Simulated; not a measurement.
## Optical response of a layer of CaH2SO (model structure)

A sheet has no bulk dielectric constant, so the results for CaH2SO (model structure) are given per area. The cell was made here by substitution or stacking, whether or not such a phase is known.

Main program and level: unnamed code; DFT, PBE, plane-wave PAW, default files, scalar-relativistic, independent-particle optical response without local fields.

**1. The structure**

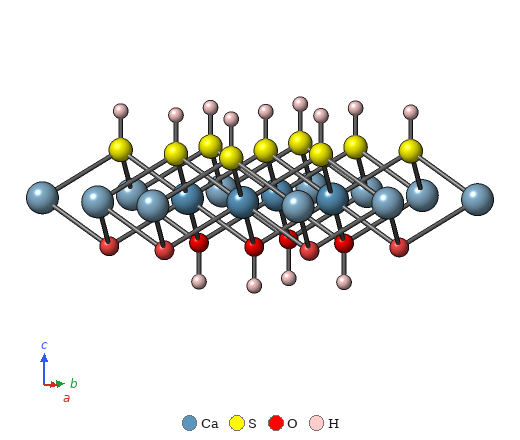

The starting structure, seen from the side, with the c axis up (calcium blue, sulfur yellow, oxygen red, hydrogen pink). 2×2×1 cells are drawn. Some periodic images of atoms are drawn too.

The cell holds 5 atoms: 1 Ca, 1 S, 1 O and 2 H. Its edges and angles: a = 3.929 Å, b = 3.929 Å, c = 33.016 Å, α = 90.0°, β = 90.0°, γ = 120.0°. The O of the upper face replaced by S in a single layer of CaH2O2. Vacuum lies along c. The height across the vacuum is the one that the program set for its solve, not the one typed.

**2. Relaxation**

The structure was built or cut out here, so it is relaxed before any spectrum is computed.

This step: DFT, PBE, plane-wave PAW, default files, scalar-relativistic, relaxation.

Contents of input.yaml:

```yaml
crystal:
  lattice:
    - [3.92947, 0.0, 0.0]
    - [-1.964735, 3.40302084, 0.0]
    - [0.0, 0.0, 20.208727]
  atoms:
    - { symbol: Ca, position: [0.66666667, 0.33333333, 0.5] }
    - { symbol: S, position: [0.0, 0.0, 0.56228636] }
    - { symbol: O, position: [0.33333333, 0.66666667, 0.43771364] }
    - { symbol: H, position: [0.0, 0.0, 0.61400983] }
    - { symbol: H, position: [0.33333333, 0.66666667, 0.38599017] }
  periodic: [true, true, false]
kpoints:
  mp_grid: { grid: [8, 8, 1] }
scf:
  occupations: { method: fermi_dirac, width: 0.05 }
hamiltonian:
  xc: pbe
  pseudopotentials: { kind: paw }
output:
  forces: true
  stress: true
relax:
  f_tol: 0.02
  max_steps: 50
  cell: {}
```

The run is started by

```
$ dft run input.yaml --threads 4 --pin off --max-ram 8192MiB --backend cpu --events-out ev --progress --plain --runs-dir out
```

Numbers of over 12 decimals in the logs are rounded to 6 here.

Log:

```text
Warning: crystal.periodic: the lattice vector that does not repeat stood 0.000° off the slab's normal, 20.209 Å along it as the deck builds it. The run solves the slab on a vector along the normal, 33.016 Å long, with every atom where it was (on the deck's vector they left 15.60 Å outside them, and the widest stretch free of ions among them is 1.26 Å). A fractional position that the run reports is one of the run's ce [...]
crystal.periodic: the lattice vector that does not repeat stood 0.000° off the slab's normal, 20.209 Å along it as the deck builds it. The run solves the slab on a vector along the normal, 33.016 Å long, with every atom where it was (on the deck's vector they left 15.60 Å outside them, and the widest stretch free of ions among them is 1.26 Å). A fractional position that the run reports is one of the run's cell, which [...]
Engine: dft, x86_64-unknown-linux-gnu
Pseudopotentials: kind: paw
Pseudopotential: Ca, paw, valence charge 10, recommended cutoff 420 eV (normal), Ca.paw
Pseudopotential: S, paw, valence charge 6, recommended cutoff 420 eV (normal), S.paw
Pseudopotential: O, paw, valence charge 6, recommended cutoff 420 eV (normal), O.paw
Pseudopotential: H, paw, valence charge 1, recommended cutoff 420 eV (normal), H.paw
Functional definition: PBE
  parameter kappa = 0.804
  parameter beta = 0.066725
  exchange = pbe_x(kappa = kappa, mu = beta*pi^2/3)
  correlation = pbe_c(beta = beta)
Crystal: 5 atoms, lattice volume = 441.492 Å³
Basis set: ecut = 420 eV, 8739 PW (Γ), exchange–correlation on 54×54×450 points (8 copies of the dense FFT grid, shifted against one another)
Bands: 17, of which v1, the nominal top of the filled ones, is band 12 counted from 1 (11 counted from 0)
Symmetry: 6 space group operations
Space group: P3m1 (ITA 156), of the structure as read, at distance tolerance 7.6e-5 Å
k-points: 10 of 64 (time reversal used)
Non-local potential: Ca, projectors of the file, l = 0: 3, l = 1: 2, l = 2: 2
Non-local potential: S, projectors of the file, l = 0: 2, l = 1: 2, l = 2: 2
Non-local potential: O, projectors of the file, l = 0: 2, l = 1: 2, l = 2: 1
Non-local potential: H, projectors of the file, l = 0: 2, l = 1: 1
PAW form: soft (Blöchl's): semilocal exchange-correlation on the pseudo side does not see the compensation charge
PAW one-centre angular grid: Ca, 110 points (default); XC on 64 Gauss nodes
PAW one-centre angular grid: S, 110 points (default); XC on 64 Gauss nodes
PAW one-centre angular grid: O, 110 points (default); XC on 64 Gauss nodes
PAW one-centre angular grid: H, 110 points (default); XC on 64 Gauss nodes
Initial density: superposition of atomic densities (neutral atoms: chi_scale 0, normalization atom), corrected by the library's trained network
Initial wavefunctions: pseudopotential atomic-orbital guess
Functional: x = pbe(κ = 0.804, μ = 0.219515), c = pbe(β = 0.066725)
SCF iter   1: F=—  HF=-3319.663614 eV  |F-HF|=—  |Δ(HF+E_count)|=         —  Δρ=1.55e-3  dr2=1.72e-2  ethr=1.77e-3  ⟨swp⟩=14.7  Hψ=1741  notcnv=0
preconditioner: auto → none  [insulator: Δε(μ)=3.862 eV  Ē_g=9.477 eV  σ=0.050 eV  W_gap=1.00  n_scr=16 (ndim 8)  ℏωp=6.6 eV  f_vac=0.800  D(μ)=0.00/eV (n_scr^D=0)  ε∞_Penn≈1.5]
SCF iter   2: F=—  HF=-3319.664406 eV  |F-HF|=—  |Δ(HF+E_count)|=   7.92e-4  Δρ=1.08e-3  dr2=6.92e-3  ethr=7.16e-5  ⟨swp⟩=2.6  Hψ=395  notcnv=0  defer=10
SCF iter   3: F=—  HF=-3319.663906 eV  |F-HF|=—  |Δ(HF+E_count)|=   5.00e-4  Δρ=5.89e-4  dr2=1.95e-3  ethr=2.88e-5  ⟨swp⟩=2.8  Hψ=297  notcnv=0  defer=10
SCF iter   4: F=—  HF=-3319.664698 eV  |F-HF|=—  |Δ(HF+E_count)|=   7.91e-4  Δρ=1.75e-4  dr2=2.63e-4  ethr=8.11e-6  ⟨swp⟩=2.4  Hψ=277  notcnv=0  defer=10
SCF iter   5: F=—  HF=-3319.664767 eV  |F-HF|=—  |Δ(HF+E_count)|=   6.96e-5  Δρ=7.44e-5  dr2=2.98e-5  ethr=1.10e-6  ⟨swp⟩=2.2  Hψ=265  notcnv=0  defer=10
SCF iter   6: F=—  HF=-3319.664655 eV  |F-HF|=—  |Δ(HF+E_count)|=   1.13e-4  Δρ=2.47e-5  dr2=7.15e-6  ethr=1.24e-7  ⟨swp⟩=3.1  Hψ=322  notcnv=0  defer=10
SCF iter   7: F=—  HF=-3319.664657 eV  |F-HF|=—  |Δ(HF+E_count)|=   1.88e-6  Δρ=9.13e-6  dr2=2.81e-7  ethr=2.98e-8  ⟨swp⟩=2.2  Hψ=240  notcnv=0  defer=10
SCF iter   8: F=-3319.664657 eV  HF=-3319.664657 eV  |F-HF|=1.25e-8  |Δ(HF+E_count)|=   8.44e-7  Δρ=2.06e-6  dr2=1.33e-8  ethr=4.17e-10  ⟨swp⟩=5.9  Hψ=663  notcnv=0
SCF 1 converged in 8 iterations: F = -3319.664657 eV  dr2 = 1.33e-8
  greatest PAW one-centre occupation: 0.995 electrons in one spin orbital (limit 2), on the Ca atom at site 0 (counted from 0), in its partial waves of l = 0
relax step   1: F+E_penalty+E_count = -3319.66465745 eV  Δ(F+E_penalty+E_count) = +0.000e0 eV  max|allowed force component| = 1.781e1 eV/Å  Δτ_max = 0.0000 Å  P = +2.498 N/m  Ω = 441.492 Å³  fix = [c, alpha, beta]  reactions: c +0.000 N/m  (8 SCF iters, dr2 threshold 1.00e-7 eV, accepted)
Crystal: 5 atoms, lattice volume = 443.678 Å³
Initial density: handed on by an earlier stage of this run
Initial wavefunctions: those handed on with the density
iter 1 solved again at ethr=1.21e-3 eV; its pass at ethr=3.10e-3 eV (dr2=2.89e-1 eV) is discarded
SCF iter   1: F=—  HF=-3321.791561 eV  |F-HF|=—  |Δ(HF+E_count)|=         —  Δρ=8.62e-3  dr2=2.87e-1  ethr=1.21e-3  ⟨swp⟩=1.1  Hψ=1479  notcnv=0
preconditioner: auto → none  [insulator: Δε(μ)=3.235 eV  Ē_g=9.210 eV  σ=0.050 eV  W_gap=1.00  n_scr=16 (ndim 8)  ℏωp=6.6 eV  f_vac=0.800  D(μ)=0.00/eV (n_scr^D=0)  ε∞_Penn≈1.5]
SCF iter   2: F=—  HF=-3321.714935 eV  |F-HF|=—  |Δ(HF+E_count)|=   7.66e-2  Δρ=3.61e-3  dr2=3.91e-2  ethr=1.19e-3  ⟨swp⟩=3.9  Hψ=572  notcnv=0  defer=9
SCF iter   3: F=—  HF=-3321.712679 eV  |F-HF|=—  |Δ(HF+E_count)|=   2.26e-3  Δρ=1.76e-3  dr2=1.57e-2  ethr=1.63e-4  ⟨swp⟩=4.9  Hψ=559  notcnv=0  defer=7
SCF iter   4: F=—  HF=-3321.710786 eV  |F-HF|=—  |Δ(HF+E_count)|=   1.89e-3  Δρ=6.17e-4  dr2=1.28e-3  ethr=6.54e-5  ⟨swp⟩=3.4  Hψ=347  notcnv=0  defer=8
SCF iter   5: F=—  HF=-3321.711014 eV  |F-HF|=—  |Δ(HF+E_count)|=   2.27e-4  Δρ=2.41e-4  dr2=1.28e-4  ethr=5.32e-6  ⟨swp⟩=2.0  Hψ=246  notcnv=0  defer=8
SCF iter   6: F=—  HF=-3321.711003 eV  |F-HF|=—  |Δ(HF+E_count)|=   1.09e-5  Δρ=1.14e-4  dr2=6.89e-5  ethr=5.34e-7  ⟨swp⟩=3.4  Hψ=317  notcnv=0  defer=8
SCF iter   7: F=—  HF=-3321.710999 eV  |F-HF|=—  |Δ(HF+E_count)|=   3.16e-6  Δρ=1.81e-5  dr2=8.84e-7  ethr=2.87e-7  ⟨swp⟩=2.1  Hψ=235  notcnv=0  defer=8
SCF iter   8: F=-3321.711000 eV  HF=-3321.711000 eV  |F-HF|=7.71e-8  |Δ(HF+E_count)|=   6.48e-7  Δρ=6.00e-6  dr2=1.09e-7  ethr=2.08e-9  ⟨swp⟩=5.3  Hψ=632  notcnv=0
SCF 2 converged in 8 iterations: F = -3321.711000 eV  dr2 = 1.09e-7
[...]
iter 1 solved again at ethr=1.05e-3 eV; its pass at ethr=3.10e-3 eV (dr2=2.52e-1 eV) is discarded
SCF iter   1: F=—  HF=-3322.187141 eV  |F-HF|=—  |Δ(HF+E_count)|=         —  Δρ=9.54e-3  dr2=2.46e-1  ethr=1.05e-3  ⟨swp⟩=1.0  Hψ=1354  notcnv=0
preconditioner: auto → none  [insulator: Δε(μ)=1.757 eV  Ē_g=8.806 eV  σ=0.050 eV  W_gap=1.00  n_scr=16 (ndim 8)  ℏωp=6.6 eV  f_vac=0.790  D(μ)=0.00/eV (n_scr^D=0)  ε∞_Penn≈1.6]
SCF iter   2: F=—  HF=-3322.138046 eV  |F-HF|=—  |Δ(HF+E_count)|=   4.91e-2  Δρ=3.72e-3  dr2=5.60e-2  ethr=1.03e-3  ⟨swp⟩=3.6  Hψ=407  notcnv=0  defer=3
SCF iter   3: F=—  HF=-3322.132902 eV  |F-HF|=—  |Δ(HF+E_count)|=   5.14e-3  Δρ=2.13e-3  dr2=2.67e-2  ethr=2.34e-4  ⟨swp⟩=4.0  Hψ=399  notcnv=0  defer=4
SCF iter   4: F=—  HF=-3322.128291 eV  |F-HF|=—  |Δ(HF+E_count)|=   4.61e-3  Δρ=7.64e-4  dr2=1.27e-3  ethr=1.11e-4  ⟨swp⟩=3.2  Hψ=378  notcnv=0  defer=7
SCF iter   5: F=—  HF=-3322.128482 eV  |F-HF|=—  |Δ(HF+E_count)|=   1.90e-4  Δρ=2.95e-4  dr2=2.21e-4  ethr=5.30e-6  ⟨swp⟩=2.4  Hψ=259  notcnv=0  defer=7
SCF iter   6: F=—  HF=-3322.128540 eV  |F-HF|=—  |Δ(HF+E_count)|=   5.79e-5  Δρ=1.03e-4  dr2=3.02e-5  ethr=9.22e-7  ⟨swp⟩=2.2  Hψ=245  notcnv=0  defer=8
SCF iter   7: F=—  HF=-3322.128543 eV  |F-HF|=—  |Δ(HF+E_count)|=   3.13e-6  Δρ=2.35e-5  dr2=1.20e-6  ethr=1.26e-7  ⟨swp⟩=2.4  Hψ=248  notcnv=0  defer=8
SCF iter   8: F=-3322.128544 eV  HF=-3322.128544 eV  |F-HF|=3.82e-8  |Δ(HF+E_count)|=   1.03e-6  Δρ=4.87e-6  dr2=5.67e-8  ethr=2.08e-9  ⟨swp⟩=5.5  Hψ=638  notcnv=0
SCF 3 converged in 8 iterations: F = -3322.128544 eV  dr2 = 5.67e-8
relax step   3: F+E_penalty+E_count = -3322.12854395 eV  Δ(F+E_penalty+E_count) = -4.175e-1 eV  max|allowed force component| = 1.970e0 eV/Å  Δτ_max = 0.1697 Å  P = -0.246 N/m  Ω = 445.607 Å³  energy of the carried Pulay correction = -1.201e-3 eV  fix = [c, alpha, beta]  reactions: c -0.000 N/m  (8 SCF iters, dr2 threshold 5.00e-7 eV, accepted)
[...]
relax step   4: F+E_penalty+E_count = -3322.17718398 eV  Δ(F+E_penalty+E_count) = -4.864e-2 eV  max|allowed force component| = 4.838e-1 eV/Å  Δτ_max = 0.0794 Å  P = +0.045 N/m  Ω = 451.472 Å³  energy of the carried Pulay correction = -2.894e-3 eV  fix = [c, alpha, beta]  reactions: c +0.000 N/m  (7 SCF iters, dr2 threshold 5.00e-7 eV, accepted)
[...]
relax step   5: F+E_penalty+E_count = -3322.18393702 eV  Δ(F+E_penalty+E_count) = -6.753e-3 eV  max|allowed force component| = 9.846e-2 eV/Å  Δτ_max = 0.0339 Å  P = -0.023 N/m  Ω = 450.810 Å³  energy of the carried Pulay correction = -2.704e-3 eV  fix = [c, alpha, beta]  reactions: c -0.000 N/m  (7 SCF iters, dr2 threshold 5.00e-7 eV, accepted)
[...]
relax step   6: F+E_penalty+E_count = -3322.18454433 eV  Δ(F+E_penalty+E_count) = -6.073e-4 eV  max|allowed force component| = 8.182e-3 eV/Å  Δτ_max = 0.0077 Å  P = -0.035 N/m  Ω = 450.629 Å³  energy of the carried Pulay correction = -2.652e-3 eV  fix = [c, alpha, beta]  reactions: c -0.000 N/m  (6 SCF iters, dr2 threshold 5.00e-7 eV, accepted)
Initial wavefunctions: pseudopotential atomic-orbital guess (no wavefunctions were taken with the density)
iter 1 solved again at ethr=3.99e-6 eV; its pass at ethr=3.10e-3 eV (dr2=9.58e-4 eV) is discarded
SCF iter   1: F=—  HF=-3322.186062 eV  |F-HF|=—  |Δ(HF+E_count)|=         —  Δρ=6.81e-5  dr2=1.98e-6  ethr=3.99e-6  ⟨swp⟩=3.3  Hψ=2106  notcnv=0
eigensolver tolerance schedule: the retry pair's looser diagonalisation over-reported the residual by 482.65 of it (diagonalisation noise at 1.65 of the residual, at the tolerance the schedule requests for it); recorded, not acted on — ethr = c·dr2/N_el stays at c = 1.0e-1
preconditioner: auto → none  [insulator: Δε(μ)=1.912 eV  Ē_g=8.688 eV  σ=0.050 eV  W_gap=1.00  n_scr=16 (ndim 8)  ℏωp=6.5 eV  f_vac=0.796  D(μ)=0.00/eV (n_scr^D=0)  ε∞_Penn≈1.6]
SCF iter   2: F=—  HF=-3322.186833 eV  |F-HF|=—  |Δ(HF+E_count)|=   7.70e-4  Δρ=3.39e-5  dr2=9.01e-7  ethr=8.26e-9  ⟨swp⟩=3.6  Hψ=415  notcnv=0
SCF iter   3: F=—  HF=-3322.187125 eV  |F-HF|=—  |Δ(HF+E_count)|=   2.92e-4  Δρ=1.83e-5  dr2=3.01e-7  ethr=3.76e-9  ⟨swp⟩=2.4  Hψ=252  notcnv=0
SCF iter   4: F=—  HF=-3322.187284 eV  |F-HF|=—  |Δ(HF+E_count)|=   1.59e-4  Δρ=1.95e-6  dr2=5.97e-9  ethr=1.25e-9  ⟨swp⟩=2.5  Hψ=288  notcnv=0
SCF iter   5: F=—  HF=-3322.187288 eV  |F-HF|=—  |Δ(HF+E_count)|=   4.06e-6  Δρ=6.73e-7  dr2=9.44e-10  ethr=2.49e-11  ⟨swp⟩=3.5  Hψ=334  notcnv=0
SCF iter   6: F=—  HF=-3322.187288 eV  |F-HF|=—  |Δ(HF+E_count)|=   7.55e-7  Δρ=2.52e-7  dr2=5.96e-10  ethr=3.93e-12  ⟨swp⟩=2.2  Hψ=232  notcnv=0  defer=1
SCF iter   7: F=—  HF=-3322.187288 eV  |F-HF|=—  |Δ(HF+E_count)|=   1.04e-7  Δρ=7.18e-8  dr2=2.60e-11  ethr=2.48e-12  ⟨swp⟩=2.2  Hψ=221  notcnv=0  defer=1
SCF iter   8: F=-3322.187288 eV  HF=-3322.187288 eV  |F-HF|=7.77e-9  |Δ(HF+E_count)|=   4.97e-9  Δρ=1.86e-8  dr2=8.29e-13  ethr=1.00e-12  ⟨swp⟩=7.0  Hψ=804  notcnv=0
SCF 7 converged in 8 iterations: F = -3322.187288 eV  dr2 = 8.29e-13
relax step   7: F+E_penalty+E_count = -3322.18728847 eV  Δ(F+E_penalty+E_count) = -2.744e-3 eV  max|allowed force component| = 8.687e-3 eV/Å  Δτ_max = 0.0000 Å  P = -0.011 N/m  Ω = 450.629 Å³  fix = [c, alpha, beta]  reactions: c -0.000 N/m  stress off target by 1.06e-2 N/m on what of the cell is left free  SCF on the basis re-selected at this cell (its energy is not comparable with the rows above)  (8 SCF iters)
basis re-selected at this cell: Δ(F+E_penalty+E_count) = -2.744e-3 eV, ΔP = +0.024 N/m vs the last step (what re-selecting the basis moved, of the pressure what is left beyond the Pulay correction that the steps carried, after the strain that the cell walked since its last selection, with what the two solves' SCF thresholds leave and, on support functions, any second-order correction that the steps lacked; it is no m [...]
SCF converged after 8 iterations
Free energy (F): -3322.187288 eV
Harris-Foulkes:  -3322.187288 eV  (|F-HF|=7.77e-9)
Internal energy: -3322.187288 eV  (E = F + TS)
E sigma→0 (E₀):  -3322.187288 eV
Fermi energy:    -3.075771 eV
--- Per-component energies (eV) ---
  E_band       = -392.405249
  E_kinetic    = 588.319762
  E_local      = -27555.743164  (includes V_loc(G=0)·N_el)
  E_nonlocal   = 143.020564
  E_hartree    = 13457.668302
  E_xc         = -326.837979
  E_vxc        = -376.727367  (∫ρ·V_xc dr)
  E_paw        = -1617.939622  (= ΣΔE_a)
  E_vpaw       = -106.611653  (= ΣTr[D̂ρ^β])
  E_aug_tail   = -0.000034  (compensation charges beyond the density's cutoff)
  E_ewald      = 11989.324880
  E_smearing   = -0.000000  (= −TS)
  E_closure    = -0.000000  (closes the sum)
  Σ components = -3322.187288   (vs F -3322.187288, Δ=0.00e0)
--- Forces (eV/Å), atoms counted from 1 ---
  atom   1  Ca     0.00000000     0.00000000     0.00711849
  atom   2  S      0.00000000    -0.00000000    -0.00242814
  atom   3  O      0.00000000    -0.00000000    -0.00868684
  atom   4  H      0.00000000    -0.00000000    -0.00282501
  atom   5  H     -0.00000000    -0.00000000     0.00682235
  max |Σ_I F_I| component: 8.45e-7 eV/Å
--- 2D stress c σ (N/m, compression-positive) ---
       -0.010630       0.000000      -0.000000
        0.000000      -0.010630      -0.000000
       -0.000000      -0.000000      -0.000000
  P = ½ c Tr σ = -0.0106 N/m
--- Relaxed structure (6 steps of the walk, 6 accepted, 1 SCFs on fresh bases) ---
  F+E_penalty+E_count = -3322.18728847 eV   max|allowed force component| = 8.687e-3 eV/Å   (the final SCF, on the basis selected at the relaxed cell)
  cell:  # Å, volume = 450.6290 Å³
    - [3.969924, 0.0, 0]
    - [-1.984962, 3.438055, 0]
    - [0, 0, 33.015974]
  atoms:
    - { symbol: Ca, position: [0.666667, 0.333333, 0.297643] }
    - { symbol: S, position: [-2.2204460513182665e-17, 8.881784194933297e-17, 0.343789] }
    - { symbol: O, position: [0.333333, 0.666667, 0.266859] }
    - { symbol: H, position: [-2.2204460513182634e-17, 8.881784194933303e-17, 0.384473] }
    - { symbol: H, position: [0.333333, 0.666667, 0.237459] }
```

Wall time 7.3 s (4 threads of AMD EPYC 9R45, shared host); peak memory 0.65 GiB; 25 s of CPU time.

With the open boundary the program solves in a cell lengthened to 33.0 Å along the normal; volumes below are of that cell.

The steps of the relaxation:

```csv
step,energy less that of the first step (eV),largest force component (eV/Å),volume (Å³)
1,0.0000,17.8103,441.49
2,-2.0463,6.1911,443.68
3,-2.4639,1.9696,445.61
4,-2.5125,0.4838,451.47
5,-2.5193,0.0985,450.81
6,-2.5199,0.0082,450.63
7*,-2.5226,0.0087,450.63
```

Relaxation steps marked * repeat the geometry before them on a plane-wave basis chosen anew for their cell, so energy and pressure can jump there.

The run keeps the 6 symmetry operations that it works with, so distortions that break them were not tested.

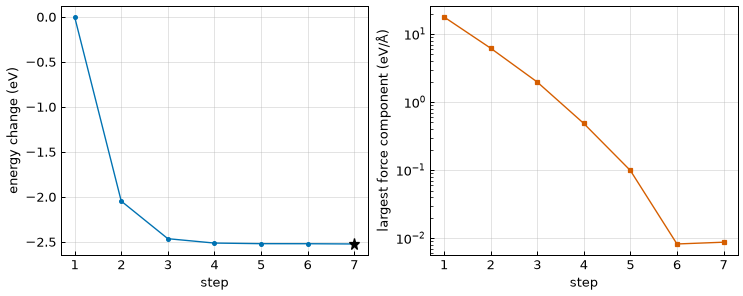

Energy and largest force along the relaxation. Stars mark steps on a basis chosen anew.

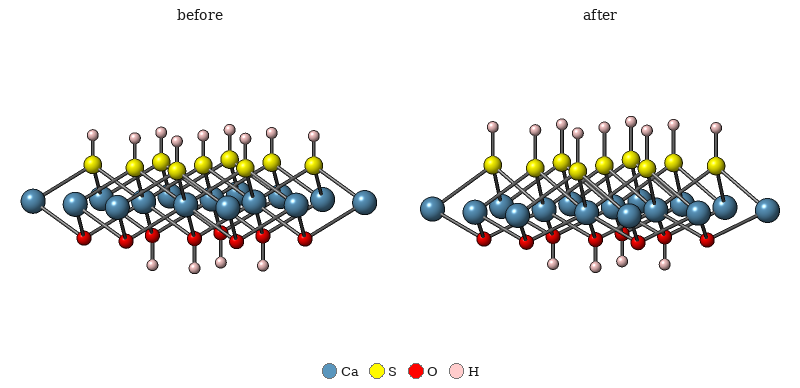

Before and after, at one scale.

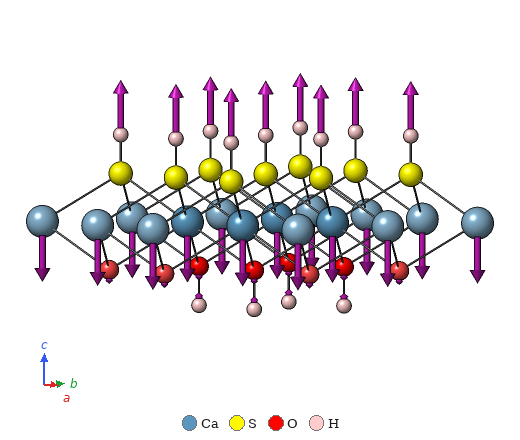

Displacements in the relaxation, exaggerated, measured against the changing cell; the longest in the cell stands for 0.29 Å. 2×2×1 cells are drawn. Some periodic images of atoms are drawn too.

```csv
cell as run,before,after,change
a (Å),3.929,3.970,+1.0 %
b (Å),3.929,3.970,+1.0 %
```

The atoms that moved most (Å, along periodic axes as changes of fractional coordinates times the final cell, across vacuum about the mean position):

```csv
atom,dx,dy,dz,length
H4,0.000,0.000,0.285,0.285
Ca1,0.000,0.000,-0.277,0.277
H5,0.000,0.000,0.040,0.040
O3,0.000,0.000,-0.035,0.035
S2,0.000,0.000,-0.013,0.013
```

Final coordinates:

```cif
data_structure
_symmetry_space_group_name_H-M 'P 1'
_symmetry_Int_Tables_number 1
_cell_length_a 3.9699
_cell_length_b 3.9699
_cell_length_c 33.0160
_cell_angle_alpha 90.000
_cell_angle_beta 90.000
_cell_angle_gamma 120.000
_cell_volume 450.63
loop_
_atom_site_label
_atom_site_type_symbol
_atom_site_fract_x
_atom_site_fract_y
_atom_site_fract_z
_atom_site_occupancy
Ca1 Ca 0.66667 0.33333 0.29764 1
S2 S 0.00000 0.00000 0.34379 1
O3 O 0.33333 0.66667 0.26686 1
H4 H 0.00000 0.00000 0.38447 1
H5 H 0.33333 0.66667 0.23746 1
```

The relaxation ends with a largest force component of 0.0087 eV/Å.

(Part 1 of 2 ends here.)

[Logs are printed without paths, hosts, clocks, repeated set-up lines and the standing remarks that a program may print on its own settings, such as how far it seeks lower states.]

[Hosts, paths, dates, database ids (printed as entryN), source tags and the programs' standing remarks are cut or masked in the printed files.]
